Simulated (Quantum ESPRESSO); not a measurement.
# MoSe₂ and WSe₂ side by side

MoSe₂ and WSe₂ in one structure type (P6₃/mmc), both calculated in Quantum ESPRESSO with the PBE functional and spin–orbit coupling. They differ in one element alone, Mo and W, which stand in one column of the periodic table. Each panel has its zero at its own valence-band top.

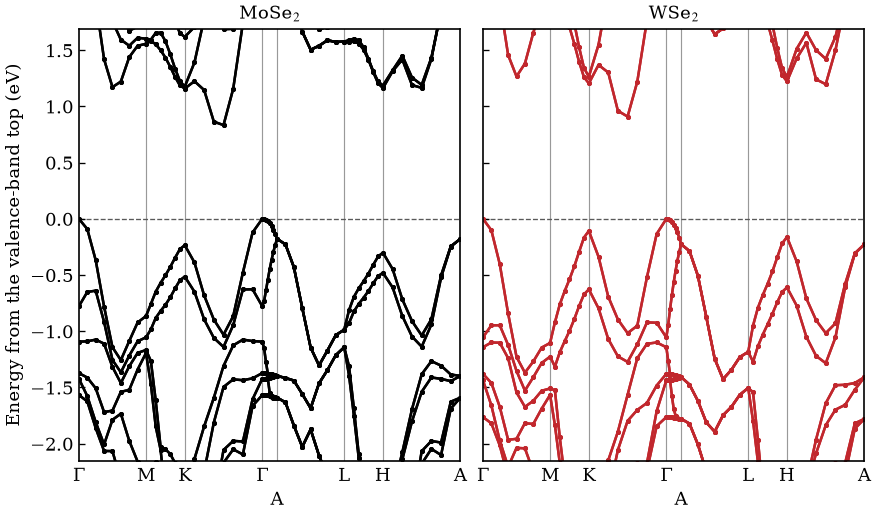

| compound | a (Å) | gap on the path (eV) | kind | valence top | conduction bottom |
| --- | --- | --- | --- | --- | --- |
| MoSe₂ | 3.29 | 0.83 | indirect | Γ | between Γ and K (about 50 % of the way from Γ) |
| WSe₂ | 3.29 | 0.91 | indirect | Γ | between K and Γ (about 50 % of the way from K) |

From MoSe₂ to WSe₂ the gap rises, from 0.83 to 0.91 eV. Both gaps are indirect on this path. Spin–orbit coupling is included.

Wall times in the study that this comes from, which may hold more runs than are used here (Quantum ESPRESSO's pw.x, PBE, spin-orbit, 6 atoms, cutoff 104 Ry), on shared hosts:

| run | formula | k-mesh | hardware | wall time |
| --- | --- | --- | --- | --- |
| SCF | MoSe2 | 6×6×2 | 8 MPI ranks of Arm Neoverse V2 | 5.6 min |
| bands at fixed density | MoSe2 | – | 8 MPI ranks of Arm Neoverse V2 | 5.2 min |
| SCF | WSe2 | 6×6×2 | 8 MPI ranks of Intel Xeon 6975P-C (Granite Rapids) | 4.6 min |
| bands at fixed density | WSe2 | – | 8 MPI ranks of Intel Xeon 6975P-C (Granite Rapids) | 5.8 min |

Each time is that of one step. Some steps read the files of earlier runs, which need not all be listed here.

[This study's Quantum ESPRESSO runs used version 7.5.]
